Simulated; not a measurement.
## Single-point calculation of CH4NSi

System: CH4NSi, multiplicity 2, SMILES C1[N][SiH2]1.
Method: UKS r2SCAN-D4/def2-TZVPP.

The geometry is a minimum found at another level. The geometry comes from this level: PBE0-D4/def2-TZVP.

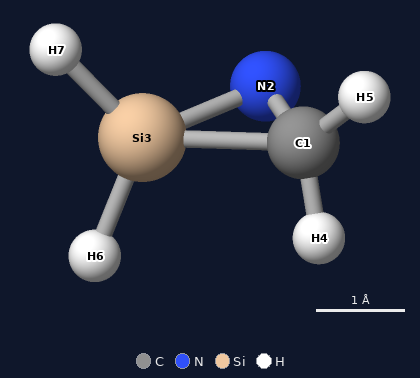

*The structure as given in the input (ball-and-stick view, seen at a tilt; atoms are numbered from 1 in the order of the input).*

Bond lengths as drawn: C–H 1.09 to 1.10 Å, C–N 1.41 Å, C–Si 1.88 Å, H–Si 1.48 Å and N–Si 1.73 Å.

**Input file**
```yaml
crystal:
  periodic: [false, false, false]
  atoms:
    - {symbol: C, position_ang: [-0.636470, 0.011584, -0.727663]}
    - {symbol: N, position_ang: [-1.100337, -0.356449, 0.552438]}
    - {symbol: Si, position_ang: [0.570168, 0.074249, 0.706194]}
    - {symbol: H, position_ang: [-0.158563, -0.750150, -1.366956]}
    - {symbol: H, position_ang: [-1.221293, 0.730024, -1.301583]}
    - {symbol: H, position_ang: [1.659731, -0.911191, 0.533695]}
    - {symbol: H, position_ang: [0.886764, 1.201932, 1.603874]}
basis:
  gaussian: {orbitals: def2-TZVPP}
magnetization: {spin_polarized: true, initial_magnetization: 1}
hamiltonian: {xc: r2scan, dispersion: d4}
```

Run on 2 threads of Arm Neoverse V1, 23 GiB of memory available, shared host.

Command:
```bash
dft run in.yaml --threads 2 --pin off --events-out ev --progress --plain --max-ram 4352MiB
```

**The program's output**
```
Functional definition: r2SCAN
  name "r2SCAN"
  cite "Furness, Kaplan, Ning, Perdew & Sun, J. Phys. Chem. Lett. 11, 8208 (2020) doi:10.1021/acs.jpclett.0c02405"
  cite "Furness, Kaplan, Ning, Perdew & Sun, J. Phys. Chem. Lett. 11, 9248 (2020) doi:10.1021/acs.jpclett.0c03077"
  parent r2scan
  parameter k0 = 0.174
  parameter k1 = 0.065
  parameter a1 = 4.9479
  exchange = r2scan_x(k0 = k0, k1 = k1, a1 = a1)
  correlation = r2scan_c
859 factors; their error is unknown
mean field evaluation 1: about -10457.1324 eV, gradient 4.3e1 eV
mean field evaluation 2: about -10395.3783 eV, gradient 1.0e2 eV
mean field evaluation 4: about -10464.8806 eV, gradient 1.6e1 eV
mean field evaluation 8: about -10465.9734 eV, gradient 1.4e-1 eV
mean field evaluation 16: about -10465.9505 eV, gradient 2.2e-3 eV
mean field -10465.95052342 eV, -384.6165876598 hartree, gradient 5.3e-5 eV, S^2 0.757605; 2 other end points of the search recorded, 0 dependent functions left out
reference -10465.95053637 eV, -384.6165881357 hartree; 16, 15 occupied and 144, 145 virtual orbitals, 859 factors
Total energy: -10465.97547140 eV, -384.6175044811 hartree
```

**Key numbers**

| quantity | value |
| --- | --- |
| outcome | converged |
| total energy | −10465.9755 eV |
| mean-field energy | −10465.9505 eV |
| dispersion energy | −0.0249 eV |
| ⟨S²⟩ | 0.758 |
| SCF solution under orbital rotations | stable |
| wall time | 7 s (CPU time 13 s) |
| peak memory | 0.32 GiB |
